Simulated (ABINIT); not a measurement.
## A GW chain in ABINIT: CsI (Pm-3m)

Wanted: ground state, empty states, screening and self-energy for CsI (Pm-3m).

Main program and level: ABINIT 10.8.3; LDA and many-body steps on it, plane waves.

## Step 1: Starting point

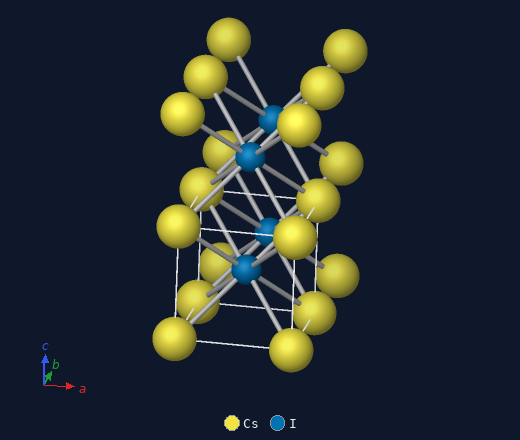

Start, viewed slightly off an axis; caesium yellow, iodine blue. 1×2×2 cells are drawn. Some periodic images of atoms are drawn too.

The cell and positions come from the Crystallography Open Database and are kept as given unless a step says otherwise. Spin-orbit coupling is left out unless a step names it.

## Step 2: Ground state

This step: ABINIT 10.8.3; DFT, LDA, plane waves, norm-conserving pseudopotentials.

The ground-state density comes first.

run.abi

```
acell 3*1.0 Angstrom
rprim 
  4.566700000000 0.000000000000 0.000000000000
  0.000000000000 4.566700000000 0.000000000000
  0.000000000000 0.000000000000 4.566700000000
ntypat 2
znucl 55 53
natom 2
typat 1 2
xred 
  0.000000000000 0.000000000000 0.000000000000
  0.500000000000 0.500000000000 0.500000000000
pp_dirpath "pseudos"
pseudos "Cs.upf, I.upf"
ecut 31
ngkpt 4 4 4
nshiftk 1
shiftk 0 0 0
kptopt 1
chksymbreak 0
nband 13
occopt 1
tolvrs 1e-10
nstep 60
prtwf 0
optforces 0
optstress 0
indata_prefix "in"
outdata_prefix "out"
tmpdata_prefix "tmp"
```

Started as:

```
> OMP_NUM_THREADS=1 mpirun -n 4 abinit run.abi > log
```

Numbers of over 12 decimals in the logs are rounded to 6 here.

Log:

```text
.Version 10.8.3 of ABINIT. v10.8.2 released Aug 2026.

 Symmetries : space group Pm -3 m (#221); Bravais cP (primitive cubic)
================================================================================
 Values of the parameters that define the memory need of the present run
     intxc =       0    ionmov =       0      iscf =       7    lmnmax =       8
     lnmax =       8     mgfft =      45  mpssoang =       4    mqgrid =    3001
     natom =       2  nloc_mem =       1    nspden =       1   nspinor =       1
    nsppol =       1      nsym =      48    n1xccc =    2501    ntypat =       2
    occopt =       1   xclevel =       1
-    mband =          13        mffmem =           1         mkmem =           3
       mpw =        5320          nfft =       91125          nkpt =          10
================================================================================
  Rough estimation (10% accuracy) of disk space for files :
================================================================================

--------------------------------------------------------------------------------
------------- Echo of variables that govern the present computation ------------
--------------------------------------------------------------------------------
 -outvars: echo values of preprocessed input variables --------
            acell      1.8897261259E+00  1.8897261259E+00  1.8897261259E+00 Bohr

      chksymbreak           0
             ecut      3.10000000E+01 Hartree
-          fftalg         312

              ixc       -1012
              kpt      0.00000000E+00  0.00000000E+00  0.00000000E+00
                       2.50000000E-01  0.00000000E+00  0.00000000E+00
                       5.00000000E-01  0.00000000E+00  0.00000000E+00
                       2.50000000E-01  2.50000000E-01  0.00000000E+00
                       5.00000000E-01  2.50000000E-01  0.00000000E+00
                       5.00000000E-01  5.00000000E-01  0.00000000E+00
                       2.50000000E-01  2.50000000E-01  2.50000000E-01
                       5.00000000E-01  2.50000000E-01  2.50000000E-01
                       5.00000000E-01  5.00000000E-01  2.50000000E-01
                       5.00000000E-01  5.00000000E-01  5.00000000E-01
         kptrlatt        4    0    0      0    4    0      0    0    4
          kptrlen      3.45192492E+01
P           mkmem           3
            natom           2
            nband          13
            ngfft          45      45      45
             nkpt          10
            nstep          60
             nsym          48
           ntypat           2
              occ      2.000000  2.000000  2.000000  2.000000  2.000000  2.000000
                       2.000000  2.000000  0.000000  0.000000  0.000000  0.000000
                       0.000000
        optforces           0
        optstress           0
            prtwf           0
            rprim      4.5667000000E+00  0.0000000000E+00  0.0000000000E+00
                       0.0000000000E+00  4.5667000000E+00  0.0000000000E+00
[...]
spgroup         221

           tolvrs      1.00000000E-10

             xred      0.0000000000E+00  0.0000000000E+00  0.0000000000E+00
[...]
znucl       55.00000   53.00000

================================================================================

 chkinp: Checking input parameters for consistency.

================================================================================
== DATASET  1 ==================================================================
-   mpi_nproc: 4, omp_nthreads: 1 (-1 if OMP is not activated)

--- !DatasetInfo
iteration_state: {dtset: 1, }
dimensions: {natom: 2, nkpt: 10, mband: 13, nsppol: 1, nspinor: 1, nspden: 1, mpw: 5320, }
cutoff_energies: {ecut:  31.0, pawecutdg:  -1.0, }
electrons: {nelect:   1.60000000E+01, charge:   0.00000000E+00, occopt:   1.00000000E+00, tsmear:   1.00000000E-02, }

 Real(R)+Recip(G) space primitive vectors, cartesian coordinates (Bohr,Bohr^-1):
 R(1)=  8.6298123  0.0000000  0.0000000  G(1)=  0.1158774  0.0000000  0.0000000
 R(2)=  0.0000000  8.6298123  0.0000000  G(2)=  0.0000000  0.1158774  0.0000000
 R(3)=  0.0000000  0.0000000  8.6298123  G(3)=  0.0000000  0.0000000  0.1158774
 Unit cell volume ucvol=  6.4269371E+02 bohr^3
 Angles (23,13,12)=  9.00000000E+01  9.00000000E+01  9.00000000E+01 degrees

 getcut: wavevector=  0.0000  0.0000  0.0000  ngfft=  45  45  45
         ecut(hartree)=     31.000   => boxcut(ratio)=   2.03425

--- Pseudopotential description ------------------------------------------------
- Cs Generated using ONCVPSP code by D. R. Hamann
- 55.00000   9.00000  201201                  znucl, zion, pspdat
12 -1012 3 -1 2328                            pspcod,pspxc,lmax,lloc,mmax
     nproj     2     2     2     2
  pspatm : epsatm=   21.68725381
         --- l  ekb(1:nproj) -->
[...]
pspatm: atomic psp has been read  and splines computed

- I Generated using ONCVPSP code by D. R. Hamann
- 53.00000   7.00000  180309                  znucl, zion, pspdat
12 -1012 2 -1 1182                            pspcod,pspxc,lmax,lloc,mmax
     nproj     2     2     2     0
  pspatm : epsatm=   17.18700033
         --- l  ekb(1:nproj) -->
[...]
2    4.094654    0.714134
 pspatm: atomic psp has been read  and splines computed

   6.21988066E+02                                ecore*ucvol(ha*bohr**3)
--------------------------------------------------------------------------------

_setup2: Arith. and geom. avg. npw (full set) are    5296.047    5296.008

================================================================================

--- !BeginCycle
iteration_state: {dtset: 1, }
solver: {iscf: 7, nstep: 60, nline: 4, wfoptalg: 0, }
tolerances: {tolvrs: 1.00E-10, }

     iter   Etot(hartree)      deltaE(h)  residm     vres2
 ETOT  1  -36.551302965490    -3.655E+01 1.536E-02 6.639E+01
 ETOT  2  -36.567811137688    -1.651E-02 1.413E-03 1.973E+00
 ETOT  3  -36.567904968200    -9.383E-05 6.802E-04 3.553E-01
 ETOT  4  -36.567923930794    -1.896E-05 2.493E-04 6.054E-03
 ETOT  5  -36.567924363243    -4.324E-07 1.382E-04 2.723E-05
 ETOT  6  -36.567924381809    -1.857E-08 6.628E-05 3.921E-07
 ETOT  7  -36.567924383323    -1.514E-09 2.705E-05 4.312E-08
 ETOT  8  -36.567924383469    -1.465E-10 2.088E-05 4.111E-10
 ETOT  9  -36.567924383484    -1.532E-11 5.351E-06 1.646E-10
 ETOT 10  -36.567924383486    -1.428E-12 7.317E-06 4.527E-12

 At SCF step   10       vres2   =  4.53E-12 < tolvrs=  1.00E-10 =>converged.

--- !ResultsGS
iteration_state: {dtset: 1, }
comment   : Summary of ground state results
lattice_vectors:
- [  8.6298123,   0.0000000,   0.0000000, ]
- [  0.0000000,   8.6298123,   0.0000000, ]
- [  0.0000000,   0.0000000,   8.6298123, ]
lattice_lengths: [   8.62981,    8.62981,    8.62981, ]
lattice_angles: [ 90.000,  90.000,  90.000, ] # degrees, (23, 13, 12)
lattice_volume:   6.4269371E+02
convergence: {deltae: -1.428E-12, res2:  4.527E-12, residm:  7.317E-06, diffor:  0.000E+00, }
etotal    :  -3.65679244E+01
entropy   :   0.00000000E+00
fermie    :   4.48929703E-02
cartesian_stress_tensor: null
pressure_GPa: null
xred      :
- [  0.0000E+00,   0.0000E+00,   0.0000E+00, Cs]
- [  5.0000E-01,   5.0000E-01,   5.0000E-01,  I]
cartesian_forces: null
force_length_stats: {min: null, max: null, mean: null, }

 Integrated electronic density in atomic spheres:
 ------------------------------------------------
 Atom  Sphere_radius  Integrated_density
    1        2.00000          4.46365716
    2        2.00000          2.91001893
================================================================================

 ----iterations are completed or convergence reached----

 Mean square residual over all n,k,spin=   77.325E-09; max=  73.166E-07
 reduced coordinates (array xred) for    2 atoms
       0.000000000000      0.000000000000      0.000000000000
       0.500000000000      0.500000000000      0.500000000000
 rms dE/dt=  0.0000E+00; max dE/dt=  0.0000E+00; dE/dt below (all hartree)
    1       0.000000000000      0.000000000000      0.000000000000
    2       0.000000000000      0.000000000000      0.000000000000

 cartesian coordinates (angstrom) at end:
    1      0.000000     0.000000     0.000000
    2      2.283350     2.283350     2.283350
 length scales=  1.889726125908  1.889726125908  1.889726125908 bohr
              =  1.000000000000  1.000000000000  1.000000000000 angstroms
 prteigrs : about to open file out_EIG
 Fermi (or HOMO) energy (hartree) =   0.04489   Average Vxc (hartree)=  -0.30224
 Eigenvalues (hartree) for nkpt=  10  k points:
 kpt#   1, nband= 13, wtk=  0.01563, kpt=  0.0000  0.0000  0.0000 (reduced coord)
  -0.70512   -0.35072   -0.21357   -0.21357   -0.21357    0.04165    0.04165    0.04165
   0.17439    0.19144    0.19144    0.32851    0.32851
 prteigrs : prtvol=0 or 1, do not print more k-points.

--- !EnergyTerms
iteration_state     : {dtset: 1, }
comment             : Components of total free energy in Hartree
kinetic             :  8.32094498318238E+00
hartree             :  4.03842975830547E+00
xc                  : -1.08595250136659E+01
Ewald energy        : -2.72249608835930E+01
psp_core            :  9.67783030749787E-01
local_psp           : -1.72078403199108E+01
non_local_psp       :  5.39724406144616E+00
total_energy        : -3.65679243834859E+01
total_energy_eV     : -9.95063914612861E+02
band_energy         : -3.29455891553592E+00

== END DATASET(S) ==============================================================
================================================================================

 -outvars: echo values of variables after computation  --------
           etotal     -3.6567924383E+01
            nband          13
             nkpt          10
          spgroup         221
 [... the other variables as echoed above ...]

 Calculation completed.
```

Wall time 8.9 s (4 MPI ranks of Intel Xeon Platinum 8375C at 2.90GHz (Ice Lake), shared host); peak memory 0.34 GiB; 35 s of CPU time.

This step gave:

- total energy: -995.0639 eV
- gap: 3.524 eV
- k of the valence top: 0.5, 0.5, 0
- k of the conduction bottom: 0, 0, 0
- least direct gap: 3.612 eV

The gap is indirect, with the least direct gap 0.09 eV higher.

## Step 3: Bands along the symmetry lines

Levels along a band path, at the cheap level, show where the edges lie and whether the meshes to come will hold them.

run.abi

```
acell 3*1.0 Angstrom
rprim 
  4.566700000000 0.000000000000 0.000000000000
  0.000000000000 4.566700000000 0.000000000000
  0.000000000000 0.000000000000 4.566700000000
ntypat 2
znucl 55 53
natom 2
typat 1 2
xred 
  0.000000000000 0.000000000000 0.000000000000
  0.500000000000 0.500000000000 0.500000000000
pp_dirpath "pseudos"
pseudos "Cs.upf, I.upf"
ecut 31
iscf -2
irdden 1
kptopt 0
nkpt 50
kpt 
  0.00000000 0.00000000 0.00000000
  0.00000000 0.06250000 0.00000000
  0.00000000 0.12500000 0.00000000
  0.00000000 0.18750000 0.00000000
  0.00000000 0.25000000 0.00000000
  0.00000000 0.31250000 0.00000000
  0.00000000 0.37500000 0.00000000
  0.00000000 0.43750000 0.00000000
  0.00000000 0.50000000 0.00000000
  0.06250000 0.50000000 0.00000000
  0.12500000 0.50000000 0.00000000
  0.18750000 0.50000000 0.00000000
  0.25000000 0.50000000 0.00000000
  0.31250000 0.50000000 0.00000000
  0.37500000 0.50000000 0.00000000
  0.43750000 0.50000000 0.00000000
  0.50000000 0.50000000 0.00000000
  0.43750000 0.43750000 0.00000000
  0.37500000 0.37500000 0.00000000
  0.31250000 0.31250000 0.00000000
  0.25000000 0.25000000 0.00000000
  0.18750000 0.18750000 0.00000000
  0.12500000 0.12500000 0.00000000
  0.06250000 0.06250000 0.00000000
  0.00000000 0.00000000 0.00000000
  0.06250000 0.06250000 0.06250000
  0.12500000 0.12500000 0.12500000
  0.18750000 0.18750000 0.18750000
  0.25000000 0.25000000 0.25000000
  0.31250000 0.31250000 0.31250000
  0.37500000 0.37500000 0.37500000
  0.43750000 0.43750000 0.43750000
  0.50000000 0.50000000 0.50000000
  0.43750000 0.50000000 0.43750000
  0.37500000 0.50000000 0.37500000
  0.31250000 0.50000000 0.31250000
  0.25000000 0.50000000 0.25000000
  0.18750000 0.50000000 0.18750000
  0.12500000 0.50000000 0.12500000
  0.06250000 0.50000000 0.06250000
  0.00000000 0.50000000 0.00000000
  0.50000000 0.50000000 0.50000000
  0.50000000 0.50000000 0.43750000
  0.50000000 0.50000000 0.37500000
  0.50000000 0.50000000 0.31250000
  0.50000000 0.50000000 0.25000000
  0.50000000 0.50000000 0.18750000
  0.50000000 0.50000000 0.12500000
  0.50000000 0.50000000 0.06250000
  0.50000000 0.50000000 0.00000000
istwfk *1
nband 15
nbdbuf 2
tolwfr 1e-08
nstep 40
prtwf 0
prtvol 0
indata_prefix "in"
outdata_prefix "out"
tmpdata_prefix "tmp"
```

Log:

```text
.Version 10.8.3 of ABINIT. v10.8.2 released Aug 2026.

 Symmetries : space group Pm -3 m (#221); Bravais cP (primitive cubic)
[... echo of the input left out ...]
== DATASET  1 ==================================================================
-   mpi_nproc: 4, omp_nthreads: 1 (-1 if OMP is not activated)

--- !DatasetInfo
iteration_state: {dtset: 1, }
dimensions: {natom: 2, nkpt: 50, mband: 15, nsppol: 1, nspinor: 1, nspden: 1, mpw: 5400, }
cutoff_energies: {ecut:  31.0, pawecutdg:  -1.0, }
electrons: {nelect:   1.60000000E+01, charge:   0.00000000E+00, occopt:   1.00000000E+00, tsmear:   1.00000000E-02, }

 Real(R)+Recip(G) space primitive vectors, cartesian coordinates (Bohr,Bohr^-1):
 R(1)=  8.6298123  0.0000000  0.0000000  G(1)=  0.1158774  0.0000000  0.0000000
 R(2)=  0.0000000  8.6298123  0.0000000  G(2)=  0.0000000  0.1158774  0.0000000
 R(3)=  0.0000000  0.0000000  8.6298123  G(3)=  0.0000000  0.0000000  0.1158774
 Unit cell volume ucvol=  6.4269371E+02 bohr^3
 Angles (23,13,12)=  9.00000000E+01  9.00000000E+01  9.00000000E+01 degrees

 getcut: wavevector=  0.0000  0.0000  0.0000  ngfft=  45  45  45
         ecut(hartree)=     31.000   => boxcut(ratio)=   2.03425

--- Pseudopotential description ------------------------------------------------
- Cs Generated using ONCVPSP code by D. R. Hamann
- 55.00000   9.00000  201201                  znucl, zion, pspdat
12 -1012 3 -1 2328                            pspcod,pspxc,lmax,lloc,mmax
     nproj     2     2     2     2
  pspatm : epsatm=   21.68725381
         --- l  ekb(1:nproj) -->
             0    6.247599    0.778427
             1    6.343167    0.797067
             2    3.778962    0.917083
[...]
pspatm: atomic psp has been read  and splines computed

- I Generated using ONCVPSP code by D. R. Hamann
- 53.00000   7.00000  180309                  znucl, zion, pspdat
12 -1012 2 -1 1182                            pspcod,pspxc,lmax,lloc,mmax
     nproj     2     2     2     0
  pspatm : epsatm=   17.18700033
         --- l  ekb(1:nproj) -->
[...]
pspatm: atomic psp has been read  and splines computed

--------------------------------------------------------------------------------

================================================================================
 prteigrs : about to open file out_EIG
 Non-SCF case, kpt    1 (  0.00000  0.00000  0.00000), residuals and eigenvalues=
  7.41E-09  7.78E-09  3.68E-09  5.34E-09  4.90E-09  3.58E-09  5.44E-09  8.18E-09
  5.53E-09  3.30E-09  9.59E-09  8.47E-09  9.68E-09  2.54E-08  2.38E-06
 -7.0512E-01 -3.5072E-01 -2.1357E-01 -2.1357E-01 -2.1357E-01  4.1655E-02
  4.1655E-02  4.1655E-02  1.7439E-01  1.9144E-01  1.9144E-01  3.2851E-01
[...]
Non-SCF case, kpt    2 (  0.00000  0.06250  0.00000), residuals and eigenvalues=
  9.01E-09  8.62E-09  8.49E-09  2.23E-09  7.77E-09  8.88E-09  7.24E-09  8.80E-09
[...]
9.92E-09  8.27E-09  4.15E-09  4.05E-09  8.19E-09  8.80E-09  7.61E-09  7.28E-09
  7.53E-09  4.63E-09  5.06E-09  8.04E-09  7.55E-09  9.18E-09  3.04E-08
[...]
Non-SCF case, kpt   49 (  0.50000  0.50000  0.06250), residuals and eigenvalues=
[...]
Non-SCF case, kpt   50 (  0.50000  0.50000  0.00000), residuals and eigenvalues=
[...]
-7.0335E-01 -3.4451E-01 -2.2774E-01 -2.2774E-01 -2.0957E-01  1.2860E-02
  1.2860E-02  4.4893E-02  1.9197E-01  2.1882E-01  2.6505E-01  2.6505E-01
[...]
--- !ResultsGS
iteration_state: {dtset: 1, }
comment   : Summary of ground state results
lattice_vectors:
- [  8.6298123,   0.0000000,   0.0000000, ]
- [  0.0000000,   8.6298123,   0.0000000, ]
- [  0.0000000,   0.0000000,   8.6298123, ]
lattice_lengths: [   8.62981,    8.62981,    8.62981, ]
lattice_angles: [ 90.000,  90.000,  90.000, ] # degrees, (23, 13, 12)
lattice_volume:   6.4269371E+02
convergence: {deltae:  0.000E+00, res2:  0.000E+00, residm:  9.965E-09, diffor:  0.000E+00, }
etotal    :  -3.65679244E+01
entropy   :   0.00000000E+00
fermie    :   4.48929703E-02
cartesian_stress_tensor: null
pressure_GPa: null
xred      :
- [  0.0000E+00,   0.0000E+00,   0.0000E+00, Cs]
- [  5.0000E-01,   5.0000E-01,   5.0000E-01,  I]
cartesian_forces: null
force_length_stats: {min: null, max: null, mean: null, }

 Integrated electronic density in atomic spheres:
 ------------------------------------------------
 Atom  Sphere_radius  Integrated_density
[...]
================================================================================

 ----iterations are completed or convergence reached----

 Mean square residual over all n,k,spin=   71.830E-10; max=  99.650E-10
 reduced coordinates (array xred) for    2 atoms
       0.000000000000      0.000000000000      0.000000000000
       0.500000000000      0.500000000000      0.500000000000

 cartesian coordinates (angstrom) at end:
    1      0.000000     0.000000     0.000000
    2      2.283350     2.283350     2.283350
 length scales=  1.889726125908  1.889726125908  1.889726125908 bohr
              =  1.000000000000  1.000000000000  1.000000000000 angstroms
 prteigrs : about to open file out_EIG
 Eigenvalues (hartree) for nkpt=  50  k points:
 kpt#   1, nband= 15, wtk=  1.00000, kpt=  0.0000  0.0000  0.0000 (reduced coord)
[...]
kpt#   2, nband= 15, wtk=  1.00000, kpt=  0.0000  0.0625  0.0000 (reduced coord)
[...]
kpt#   3, nband= 15, wtk=  1.00000, kpt=  0.0000  0.1250  0.0000 (reduced coord)
[...]
kpt#  49, nband= 15, wtk=  1.00000, kpt=  0.5000  0.5000  0.0625 (reduced coord)
  -0.70332   -0.34437   -0.22758   -0.22758   -0.21013    0.01218    0.01218    0.04228
   0.19475    0.22325    0.26572    0.26572    0.38597    0.38598    0.39419
 kpt#  50, nband= 15, wtk=  1.00000, kpt=  0.5000  0.5000  0.0000 (reduced coord)
  -0.70335   -0.34451   -0.22774   -0.22774   -0.20957    0.01286    0.01286    0.04489
   0.19197    0.21882    0.26505    0.26505    0.38700    0.38729    0.39435

== END DATASET(S) ==============================================================
================================================================================

 -outvars: echo values of variables after computation  --------
            nband          15
             nkpt          50
          spgroup         221
 [... the other variables as echoed above ...]

 Calculation completed.
```

Elapsed: 24 s, on 4 MPI ranks; peak memory 0.35 GiB; 96 s of CPU time.

This step gave:

* gap: 3.524 eV
* k of the valence top: 0.5, 0.5, 0
* k of the conduction bottom: 0, 0, 0
* least direct gap: 3.612 eV

The gap is 3.524 eV, as in the run before at this level.

The electronic bands at the labelled points (eV, zero at the top of the highest filled band; v1 is the highest filled band, c1 the lowest empty one):

```
    point     v4     v3     v2     v1    c1    c2    c3    c4
        Γ  -7.03  -0.09  -0.09  -0.09  3.52  3.99  3.99  7.72
        X  -6.97  -1.62  -0.25  -0.25  5.01  6.23  6.50  6.58
        M  -6.92  -0.87  -0.87   0.00  4.00  4.73  5.99  5.99
        Γ  -7.03  -0.09  -0.09  -0.09  3.52  3.99  3.99  7.72
        R  -7.30  -1.34  -1.34  -1.34  6.96  6.96  6.96  7.75
        X  -6.97  -1.62  -0.25  -0.25  5.01  6.23  6.50  6.58
jump to R  -7.30  -1.34  -1.34  -1.34  6.96  6.96  6.96  7.75
        M  -6.92  -0.87  -0.87   0.00  4.00  4.73  5.99  5.99
```

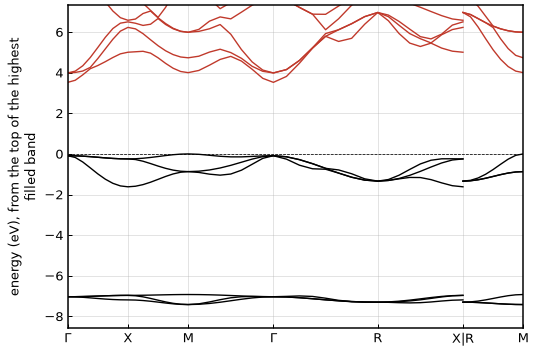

Electronic bands along the path; lines of filled and empty bands in two colours.

(Continued in part 2 of 2.)

[Paths, hosts, dates, memory and timing lines, banners, echoed tables and standing remarks are left out of the program output.]

[Logs are printed without paths, hosts, clocks, repeated set-up lines and the standing remarks that a program may print on its own settings, such as how far it seeks lower states.]

[Runs of the session that timed out or met a known fault of the program may be left out.]

[Hosts, paths, dates, database ids (printed as entryN), source tags and the programs' standing remarks are cut or masked in the printed files.]

[G0W0 gaps are taken among the corrected bands and points alone; a level outside them can change the order at an edge.]

[Where the unnamed code stands beside ABINIT at settings called matched, ABINIT's density can come from a denser mesh and the files from another edition; pairs whose starting gaps differed by over 0.03 eV were left out, so agreement reads better than it is.]
